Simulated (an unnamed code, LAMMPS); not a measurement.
# Glassy 54SiO2-18MgO-26ZnO-3NiO (mol %) (99 atoms): a short ab initio trajectory

How do the atoms of glassy 54SiO2-18MgO-26ZnO-3NiO (mol %) (99 atoms) move, and what local order do they keep?

Program: the unnamed code. Level of theory: Kohn-Sham DFT, revPBE, PAW (set soft_2), plane waves. Results are calculated unless marked as measured.

## 1. The structure

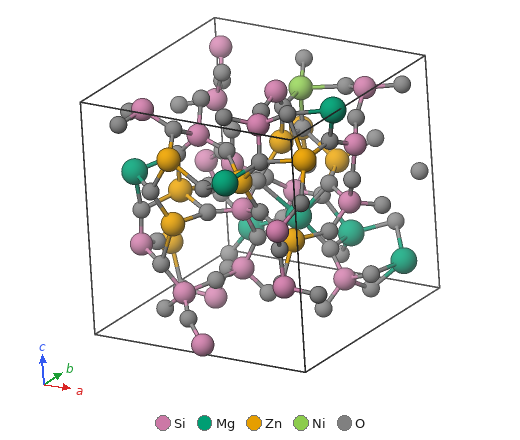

The starting structure, seen slightly off an axis (silicon pink, magnesium teal, zinc orange, nickel green, oxygen grey). Bonds to atoms that aren't drawn are left out.

The cell holds 99 atoms: 21 Si, 7 Mg, 10 Zn, 1 Ni and 60 O. Its edges and angles: a = 10.931 Å, b = 10.931 Å, c = 10.931 Å, α = 90.0°, β = 90.0°, γ = 90.0°. 99 atoms (21 Si, 7 Mg, 10 Zn, 1 Ni, 60 O) placed at random at 2.94 g/cm³, melted at 4000 K for 10 ps at fixed volume with the Morse and Coulomb pair potential with partial charges (Pedone, Malavasi, Menziani, Cormack and Segre, J. Phys. Chem. B 110, 11780 (2006)). Quenched from 4000 K to 300 K at 10 K/ps and fixed volume, held 10 ps at zero pressure.

What the set-up can't give: The quench rate of 10 K/ps is many orders above laboratory rates, so the cell is likely richer in defects and strain than a real sample. The starting topology of bonds comes from the classical model. Without a Hubbard term or exact exchange, open shells on Ni are likely too delocalised. The Brillouin zone is sampled at Γ only, in a cell whose shortest periodic width is 11 Å.

## 2. Making the structure

A classical potential makes the cell.

This step: classical MD, Morse and Coulomb pair potential with partial charges (Pedone, Malavasi, Menziani, Cormack and Segre, J. Phys. Chem. B 110, 11780 (2006)) (LAMMPS 22 Jul 2025 - Update 4).

in.lmp

```
# melt-quench of Si21Mg7Zn10Ni1O60
units metal
atom_style charge
boundary p p p
region box block 0 11.1104 0 11.1104 0 11.1104
create_box 5 box
mass 1 28.0850   # Si
mass 2 24.3050   # Mg
mass 3 65.3800   # Zn
mass 4 58.6934   # Ni
mass 5 15.9990   # O
create_atoms 1 random 21 89726 NULL overlap 1.5 maxtry 2000
create_atoms 2 random 7 89733 NULL overlap 1.5 maxtry 2000
create_atoms 3 random 10 89740 NULL overlap 1.5 maxtry 2000
create_atoms 4 random 1 89747 NULL overlap 1.5 maxtry 2000
create_atoms 5 random 60 89754 NULL overlap 1.5 maxtry 2000
pair_style hybrid/overlay pedone 5.5 coul/long 8.0
pair_coeff * * coul/long
pair_coeff 1 5 pedone 0.340554 2.006700 2.100000 1   # Si-O
pair_coeff 2 5 pedone 0.038908 2.281000 2.586153 5   # Mg-O
pair_coeff 3 5 pedone 0.001221 3.150679 2.851850 1   # Zn-O
pair_coeff 4 5 pedone 0.029356 2.679137 2.500754 3   # Ni-O
pair_coeff 5 5 pedone 0.042395 1.379316 3.618701 22   # O-O
set type 1 charge 2.4
set type 2 charge 1.2
set type 3 charge 1.2
set type 4 charge 1.2
set type 5 charge -1.2
kspace_style pppm 1.0e-4
neigh_modify delay 0 every 1 check yes
thermo_style custom step time temp pe press density
thermo_modify norm yes
timestep 0.002
thermo 100
# [... 15 lines left out ...]
fix md all nvt temp 4000 300 0.2
run 185000 post no
unfix md
thermo 1666
fix md all npt temp 300 300 0.2 iso 0 0 2
run 5000 post no
unfix md
write_dump all custom glass.dump id type xs ys zs modify sort id
```

Run with:

```bash
> lmp -in in.lmp -log none -nocite
```

Numbers of over 12 decimals in the logs are rounded to 6 here.

Log:

```text
LAMMPS (22 Jul 2025 - Update 4)
Created orthogonal box = (0 0 0) to (11.1104 11.1104 11.1104)
Created 21 atoms
Created 7 atoms
Created 10 atoms
Created 1 atoms
Created 60 atoms
PPPM initialization ...
  G vector (1/distance) = 0.38067737
  grid = 12 12 12
  estimated relative force accuracy = 5.9367739e-05
   Step          Time           Temp          PotEng         Press         Density
         0   0              0             -2.0552638      653231.25      2.9450092
        64   0.128          0             -13.994075     -9894.371       2.9450092
Minimization stats:
  Stopping criterion = energy tolerance
  Energy initial, next-to-last, final =
     -2.05526384161189   -13.992890091271  -13.9940749102873
  Force two-norm initial, final = 301.2051 2.5686595
  Iterations, force evaluations = 64 69
   Step          Time           Temp          PotEng         Press         Density
         0   0              4000          -13.994075      29567.777      2.9450092
       500   1              2035.3212     -13.894225     -4829.7927      2.9450092
      1000   2              2167.0862     -13.891385     -10933.151      2.9450092
   Step          Time           Temp          PotEng         Press         Density
      1000   2              2167.0862     -13.891385     -10933.151      2.9450092
      1666   3.332          4211.3653     -13.500586      41413.512      2.9450092
      2499   4.998          4512.2048     -13.424778      38850.27       2.9450092
      3332   6.664          3748.4465     -13.485651      22963.619      2.9450092
      4165   8.33           3858.3595     -13.534965      17193.506      2.9450092
      4998   9.996          4147.0978     -13.520722      41089.715      2.9450092
      5831   11.662         3822.5532     -13.467905      12441.936      2.9450092
[... 1 line left out ...]
   Step          Time           Temp          PotEng         Press         Density
[... 12 lines left out ...]
   Step          Time           Temp          PotEng         Press         Density
[... 1 line left out ...]
    191590   383.18         326.7586      -14.175448     -1566.4528      3.098003
    193256   386.512        297.97031     -14.174751     -469.41333      3.035418
    194922   389.844        294.80511     -14.179792     -3403.2924      3.0435606
    196000   392            335.17477     -14.177689     -556.53952      3.0925548
```

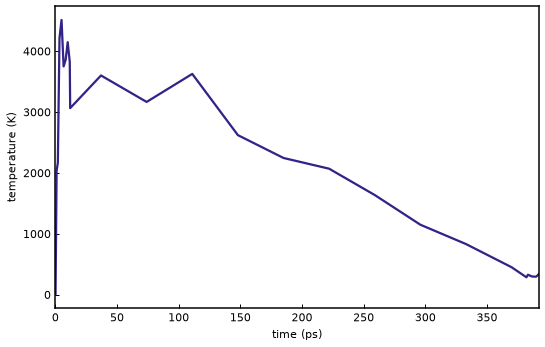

Temperature, plotted against time.

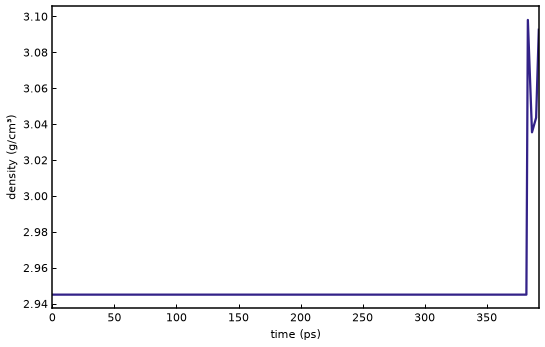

Density, plotted against time.

## 3. Dynamics started at 300 K

A Nosé–Hoover thermostat steers the temperature while disturbing the dynamics little. The time step is 1.0 fs.

input.yaml

```yaml
crystal:
  lattice:
    - [10.93082, 0.0, 0.0]
    - [0.0, 10.93082, 0.0]
    - [0.0, 0.0, 10.93082]
  atoms:
    - { symbol: Si, position: [0.78232, 0.64952, 0.13039] }
    - { symbol: Si, position: [0.31605, 0.18836, 0.16233] }
    - { symbol: Si, position: [0.10181, 0.22247, 0.32512] }
    - { symbol: Si, position: [0.84419, 0.11877, 0.29862] }
    - { symbol: Si, position: [0.9223, 0.57448, 0.75989] }
    - { symbol: Si, position: [0.50135, 0.0205, 0.02936] }
    - { symbol: Si, position: [0.47734, 0.40528, 0.46984] }
    - { symbol: Si, position: [0.85315, 0.61253, 0.48704] }
    - { symbol: Si, position: [0.23499, 0.53288, 0.00534] }
    - { symbol: Si, position: [0.03008, 0.83118, 0.45086] }
    - { symbol: Si, position: [0.17447, 0.18146, 0.93057] }
    - { symbol: Si, position: [0.42376, 0.45899, 0.18841] }
    - { symbol: Si, position: [0.42591, 0.86176, 0.37472] }
    - { symbol: Si, position: [0.81951, 0.8214, 0.89773] }
    - { symbol: Si, position: [0.87982, 0.04241, 0.57229] }
    - { symbol: Si, position: [0.26015, 0.6748, 0.53454] }
    - { symbol: Si, position: [0.69104, 0.23325, 0.93032] }
    - { symbol: Si, position: [0.18704, 0.69273, 0.78974] }
    - { symbol: Si, position: [0.07968, 0.9117, 0.91901] }
    - { symbol: Si, position: [0.31988, 0.35261, 0.78178] }
    - { symbol: Si, position: [0.60439, 0.50431, 0.96227] }
    - { symbol: Mg, position: [0.1171, 0.18344, 0.65341] }
    - { symbol: Mg, position: [0.66098, 0.01486, 0.75411] }
    - { symbol: Mg, position: [0.59917, 0.61976, 0.3818] }
    - { symbol: Mg, position: [0.95401, 0.38413, 0.98212] }
    - { symbol: Mg, position: [0.67547, 0.8749, 0.22889] }
    - { symbol: Mg, position: [0.9542, 0.82395, 0.17352] }
    - { symbol: Mg, position: [0.20676, 0.86017, 0.18234] }
    - { symbol: Zn, position: [0.36444, 0.06254, 0.78887] }
    - { symbol: Zn, position: [0.04786, 0.51706, 0.21875] }
    - { symbol: Zn, position: [0.19247, 0.38971, 0.51083] }
    - { symbol: Zn, position: [0.57961, 0.24664, 0.66171] }
    - { symbol: Zn, position: [0.41363, 0.95511, 0.60924] }
    - { symbol: Zn, position: [0.88845, 0.25449, 0.80284] }
    - { symbol: Zn, position: [0.52934, 0.63379, 0.68625] }
    - { symbol: Zn, position: [0.65534, 0.83635, 0.55098] }
    - { symbol: Zn, position: [0.31423, 0.1403, 0.47486] }
    - { symbol: Zn, position: [0.75324, 0.33712, 0.40549] }
    - { symbol: Ni, position: [0.52967, 0.79568, 0.85837], spin: 2.0 }
    - { symbol: O, position: [0.59455, 0.13372, 0.98329] }
    - { symbol: O, position: [0.71634, 0.19066, 0.78938] }
    - { symbol: O, position: [0.71783, 0.67565, 0.5214] }
    - { symbol: O, position: [0.07729, 0.85443, 0.30987] }
    - { symbol: O, position: [0.10174, 0.49386, 0.03585] }
    - { symbol: O, position: [0.90511, 0.56267, 0.60996] }
    - { symbol: O, position: [0.21537, 0.34929, 0.68504] }
    - { symbol: O, position: [0.26423, 0.0692, 0.63322] }
    - { symbol: O, position: [0.58201, 0.93048, 0.10202] }
    - { symbol: O, position: [0.39339, 0.09097, 0.0987] }
    - { symbol: O, position: [0.7596, 0.96469, 0.61796] }
    - { symbol: O, position: [0.27423, 0.665, 0.68449] }
    - { symbol: O, position: [0.85341, 0.69526, 0.81898] }
    - { symbol: O, position: [0.93679, 0.91616, 0.89587] }
    - { symbol: O, position: [0.08379, 0.3636, 0.28267] }
    - { symbol: O, position: [0.20253, 0.21363, 0.06768] }
    - { symbol: O, position: [0.92081, 0.63287, 0.17958] }
    - { symbol: O, position: [0.5693, 0.84044, 0.3869] }
    - { symbol: O, position: [0.7325, 0.5581, 0.02826] }
    - { symbol: O, position: [0.14823, 0.04116, 0.91155] }
    - { symbol: O, position: [0.3874, 0.31404, 0.18352] }
    - { symbol: O, position: [0.40531, 0.99619, 0.43539] }
    - { symbol: O, position: [0.6903, 0.87954, 0.86211] }
    - { symbol: O, position: [0.97513, 0.94526, 0.51856] }
    - { symbol: O, position: [0.36226, 0.75088, 0.46323] }
    - { symbol: O, position: [0.6044, 0.33553, 0.50323] }
    - { symbol: O, position: [0.83072, 0.12332, 0.45768] }
    - { symbol: O, position: [0.98816, 0.14594, 0.27884] }
    - { symbol: O, position: [0.51284, 0.81486, 0.67635] }
    - { symbol: O, position: [0.48989, 0.47928, 0.32572] }
    - { symbol: O, position: [0.88816, 0.44425, 0.8162] }
    - { symbol: O, position: [0.44172, 0.96354, 0.91068] }
    - { symbol: O, position: [0.09632, 0.85486, 0.05111] }
    - { symbol: O, position: [0.10918, 0.22682, 0.47235] }
    - { symbol: O, position: [0.76329, 0.22417, 0.26174] }
    - { symbol: O, position: [0.4733, 0.52788, 0.54685] }
    - { symbol: O, position: [0.06011, 0.2551, 0.87629] }
    - { symbol: O, position: [0.13137, 0.82978, 0.81224] }
    - { symbol: O, position: [0.06797, 0.60448, 0.77977] }
    [... 15 atom lines left out ...]
    - { symbol: O, position: [0.29984, 0.53597, 0.139] }
    - { symbol: O, position: [0.23658, 0.15368, 0.28598] }
    - { symbol: O, position: [0.36303, 0.32076, 0.46862] }
    - { symbol: O, position: [0.21544, 0.5619, 0.47117] }
    - { symbol: O, position: [0.29649, 0.21235, 0.85343] }
    - { symbol: O, position: [0.82385, 0.49827, 0.3977] }
magnetization:
  spin_polarized: true
kpoints:
  mp_grid: { grid: [1, 1, 1] }
hamiltonian:
  xc: revpbe
scf:
  occupations: { method: gaussian, width: 0.025 }
output:
  forces: true
md:
  timestep: 1.0
  n_steps: 90
  ensemble: nvt_nose_hoover
  temperature: 300
  initial_velocities: maxwell_boltzmann
  seed: 37
```

Run with:

```bash
> dft run input.yaml --threads 8 --pin off --max-ram 15872MiB --backend cpu --events-out ev --progress --plain --runs-dir out
```

Log:

```text
Warning: md: disabling space-group detection — thermal motion breaks the input geometry's symmetry, so no spatial operation reduces the k-mesh or symmetrises the density; time reversal is kept, so that k and −k are solved as one point where they differ and the mesh holds both, and exact exchange and, on two spinor components, a DFT+U term hold to it where the run has them: [...]
Engine: dft, x86_64-unknown-linux-gnu
Pseudopotentials: kind: paw
Pseudopotential: Si, paw, valence charge 4, recommended cutoff 420 eV (normal), Si.paw
Pseudopotential: Mg, paw, valence charge 10, recommended cutoff 420 eV (normal), Mg.paw
Pseudopotential: Zn, paw, valence charge 12, recommended cutoff 420 eV (normal), Zn.paw
Pseudopotential: Ni, paw, valence charge 18, recommended cutoff 420 eV (normal), Ni.paw
Pseudopotential: O, paw, valence charge 6, recommended cutoff 420 eV (normal), O.paw
[... 5 lines on functional and potentials left out ...]
Crystal: 99 atoms, lattice volume = 1306.045 Å³
Basis set: ecut = 420 eV, 25533 PW (Γ), exchange–correlation on 150×150×150 points (8 copies of the dense FFT grid, shifted against one another)
Bands: 426, of which v1, the nominal top of the filled ones, is band 326 counted from 1 (325 counted from 0)
Symmetry: 1 space group operations
k-points: 1
[... 16 lines on functional and potentials left out ...]
Initial density: superposition of atomic densities (chi_scale 0.1, normalization cell, long waves 45 % of neutral atoms (reshape's long-wave potential 1.45 eV rms, cloud 2.07 Å wide))
Starting moments: Σ|m| = 2 μB on 1 of 99 sites
Initial wavefunctions: pseudopotential atomic-orbital guess
Functional: x = revpbe(κ = 1.245, μ = 0.219515), c = pbe(β = 0.066725)
SCF iter   1: F=—  HF=-100211.960594 eV  |F-HF|=—  |Δ(HF+E_count)|=         —  Δρ=8.70e-2 (↑5.85e-2 ↓8.70e-2)  dr2=2.47e2  dr2_m=7.48e0  M=0.000 μB ∫|m|=0.135 μB  β_m=0.30  ethr=3.10e-3  ⟨swp⟩=7.0  Hψ=3345  notcnv=0  defer=162
preconditioner: auto → Resta (q_TF=auto, 2.430 Å⁻¹)  ε∞=3.3  [insulator: Δε(μ)=0.103 eV  Ē_g=16.307 eV  σ=0.025 eV  W_gap=1.00  n_scr=304 (ndim 8)  ℏωp=24.9 eV  f_vac=0.072  D(μ)=1.24/eV (n_scr^D=0)  ε∞_Penn≈3.3]
spin=Collinear: Resta preconditioning applied to the charge; magnetization (m = ρ↑ − ρ↓) channel mixes plain (no charge-response kernel on spin).
SCF iter   2: F=—  HF=-100163.448938 eV  |F-HF|=—  |Δ(HF+E_count)|=    4.85e1  Δρ=3.82e-2 (↑3.26e-2 ↓3.82e-2)  dr2=5.62e1  dr2_m=8.20e-1  M=2.000 μB ∫|m|=2.073 μB  β_m=1.00  ethr=3.10e-3  ⟨swp⟩=4.0  Hψ=1662  notcnv=0  defer=190
SCF iter   3: F=—  HF=-100152.685486 eV  |F-HF|=—  |Δ(HF+E_count)|=    1.08e1  Δρ=2.32e-2 (↑2.00e-2 ↓2.32e-2)  dr2=2.24e1  dr2_m=4.46e-1  M=1.999 μB ∫|m|=2.063 μB  β_m=0.30  ethr=3.10e-3  ⟨swp⟩=3.0  Hψ=1646  notcnv=0  defer=190
SCF iter   4: F=—  HF=-100148.804611 eV  |F-HF|=—  |Δ(HF+E_count)|=    3.88e0  Δρ=1.24e-2 (↑1.11e-2 ↓1.24e-2)  dr2=4.90e0  dr2_m=3.30e-2  M=2.000 μB ∫|m|=2.099 μB  β_m=1.00  ethr=3.10e-3  ⟨swp⟩=3.0  Hψ=1622  notcnv=0  defer=190
SCF iter   5: F=—  HF=-100148.488398 eV  |F-HF|=—  |Δ(HF+E_count)|=   3.16e-1  Δρ=5.82e-3 (↑5.82e-3 ↓5.72e-3)  dr2=1.36e0  dr2_m=1.15e-2  M=2.000 μB ∫|m|=2.095 μB  β_m=0.30  ethr=7.52e-4  ⟨swp⟩=3.0  Hψ=1318  notcnv=0  defer=190
SCF iter   6: F=—  HF=-100148.842627 eV  |F-HF|=—  |Δ(HF+E_count)|=   3.54e-1  Δρ=2.42e-3 (↑2.37e-3 ↓2.42e-3)  dr2=2.17e-1  dr2_m=5.43e-3  M=2.000 μB ∫|m|=2.096 μB  β_m=0.30  ethr=2.08e-4  ⟨swp⟩=3.5  Hψ=1524  notcnv=0  defer=191
SCF iter   7: F=—  HF=-100148.977640 eV  |F-HF|=—  |Δ(HF+E_count)|=   1.35e-1  Δρ=1.57e-3 (↑1.57e-3 ↓1.38e-3)  dr2=9.21e-2  dr2_m=1.37e-3  M=2.000 μB ∫|m|=2.098 μB  β_m=1.00  ethr=3.32e-5  ⟨swp⟩=3.0  Hψ=1327  notcnv=0  defer=191
[...]
md step    11: t =    11.00 fs  T =   474.2 K  F+E_penalty+E_count = -100151.33060437 eV  E_kin = 6.006934 eV  conserved = -100145.30611156 eV  (4 SCF iters)
md step    13: t =    13.00 fs  T =   456.0 K  F+E_penalty+E_count = -100151.10922340 eV  E_kin = 5.776620 eV  conserved = -100145.30418564 eV  (4 SCF iters)
md step    15: t =    15.00 fs  T =   432.5 K  F+E_penalty+E_count = -100150.82176207 eV  E_kin = 5.478271 eV  conserved = -100145.30235586 eV  (4 SCF iters)
md step    17: t =    17.00 fs  T =   412.2 K  F+E_penalty+E_count = -100150.57787125 eV  E_kin = 5.222072 eV  conserved = -100145.30066576 eV  (4 SCF iters)
md step    19: t =    19.00 fs  T =   403.1 K  F+E_penalty+E_count = -100150.47570437 eV  E_kin = 5.105701 eV  conserved = -100145.29978288 eV  (4 SCF iters)
md step    21: t =    21.00 fs  T =   408.6 K  F+E_penalty+E_count = -100150.56333194 eV  E_kin = 5.176212 eV  conserved = -100145.30041750 eV  (4 SCF iters)
md step    23: t =    23.00 fs  T =   425.7 K  F+E_penalty+E_count = -100150.79996253 eV  E_kin = 5.392254 eV  conserved = -100145.30247094 eV  (4 SCF iters)
md step    25: t =    25.00 fs  T =   444.6 K  F+E_penalty+E_count = -100151.06388768 eV  E_kin = 5.632587 eV  conserved = -100145.30482268 eV  (5 SCF iters)
[...]
md step    83: t =    83.00 fs  T =   409.8 K  F+E_penalty+E_count = -100151.67923613 eV  E_kin = 5.191002 eV  conserved = -100145.30395471 eV  (4 SCF iters)
md step    85: t =    85.00 fs  T =   412.5 K  F+E_penalty+E_count = -100151.74559302 eV  E_kin = 5.225880 eV  conserved = -100145.30424884 eV  (5 SCF iters)
md step    87: t =    87.00 fs  T =   418.8 K  F+E_penalty+E_count = -100151.85676664 eV  E_kin = 5.304837 eV  conserved = -100145.30553702 eV  (4 SCF iters)
md step    89: t =    89.00 fs  T =   422.5 K  F+E_penalty+E_count = -100151.93673665 eV  E_kin = 5.352556 eV  conserved = -100145.30691295 eV  (4 SCF iters)
md step    90: t =    90.00 fs  T =   421.4 K  F+E_penalty+E_count = -100151.93853929 eV  E_kin = 5.338667 eV  conserved = -100145.30725909 eV  (9 SCF iters)
SCF converged after 9 iterations
Magnetization: 2.0000 μB (327.0000 up, 325.0000 down)
Absolute magnetization: 2.1140 μB (∫|ρ↑−ρ↓|, with the PAW one-centre terms)
Spin contamination: 0.0028 ħ² per cell (⟨S²⟩ above its minimum at these occupations)
Per-site moments (μB) at R_I (Å): [(6.883125458526473e-6, 0.674242), (4.1414995398644566e-5, 0.662294), (1.1304847812142961e-6, 0.655793), (-1.0678056526449835e-6, 0.677551), (-1.04685881281337e-5, 0.658502), [...]
Free energy (F): -100151.938539 eV
Harris-Foulkes:  -100151.938539 eV  (|F-HF|=7.39e-8)
Internal energy: -100151.938539 eV  (E = F + TS)
E sigma→0 (E₀):  -100151.938539 eV
Fermi energy:    5.141805 eV
--- Per-component energies (eV) ---
  E_band       = -4463.725129
  E_kinetic    = 13709.928727
  E_local      = -69875.035043  (includes V_loc(G=0)·N_el)
  E_nonlocal   = 10842.238858
  E_hartree    = 27694.841531
  E_xc         = -7290.107254
  E_vxc        = -7554.306635  (∫ρ·V_xc dr)
  E_paw        = -42453.901285  (= ΣΔE_a)
  E_vpaw       = -6976.378223  (= ΣTr[D̂ρ^β])
  E_aug_tail   = 0.146289  (compensation charges beyond the density's cutoff)
  E_ewald      = -32777.994608
  E_core_change = -2.055753  (= ΣΔE_core)
  E_smearing   = -0.000000  (= −TS)
  E_closure    = 0.000000  (closes the sum)
  Σ components = -100151.938539   (vs F -100151.938539, Δ=0.00e0)
--- Forces (eV/Å), atoms counted from 1 ---
  atom   1  Si    -2.06881427     0.29354622     2.25445304
  atom   2  Si    -1.60334369     1.14082444    -0.39682818
  atom   3  Si     1.39669728    -1.05816441     1.35514985
  atom   4  Si    -1.06247804    -0.28065791     0.30852111
  atom   5  Si     1.05943046    -1.00083045     0.28853617
  atom   6  Si     0.11927264    -0.83621188    -0.22081643
  atom   7  Si    -1.81704832    -0.24176341     1.25540734
  atom   8  Si    -0.37219527     0.75392447    -2.70176854
  atom   9  Si    -0.51649577    -0.79352871     0.24936333
  atom  10  Si    -0.01817083    -1.34252623     1.40294339
  atom  11  Si    -0.01685362    -0.98755061     0.40716185
  atom  12  Si    -0.68756724    -1.57322074     0.36703549
  atom  13  Si    -1.03265575     1.13270983     1.00445648
  atom  14  Si     0.63949384    -0.94390285     1.36674073
[...]
atom  98  O      0.02196351     0.16785427    -0.22583518
  atom  99  O     -0.34911769    -0.64048970    -0.68346912
  max |Σ_I F_I| component: 2.24e-4 eV/Å
--- MD trajectory: 90 steps, t = 0.0 → 90.0 fs ---
  final state: T = 421.4 K   F+E_penalty+E_count = -100151.93853929 eV   E_kin = 5.338667 eV
  conserved energy: peak-to-peak 1.474e-2 eV (1.489e-4 eV/atom) over 90.0 fs
```

It took 5.5 min on 8 threads of AMD EPYC 9R45, shared host; peak memory 3.5 GiB.

In the SCF lines HF is the Harris–Foulkes energy and dr2 the Hartree energy of the density residual, in eV; the loop may stop once dr2 is under the threshold and the program's other checks hold. Hψ counts applications of the Hamiltonian.

The program notes that it switched symmetry off.

(Continued in part 2 of 3.)

[Logs are printed without paths, hosts, clocks, repeated set-up lines and the standing remarks that a program may print on its own settings, such as how far it seeks lower states.]

[Hosts, paths, dates, database ids (printed as entryN), source tags and the programs' standing remarks are cut or masked in the printed files.]
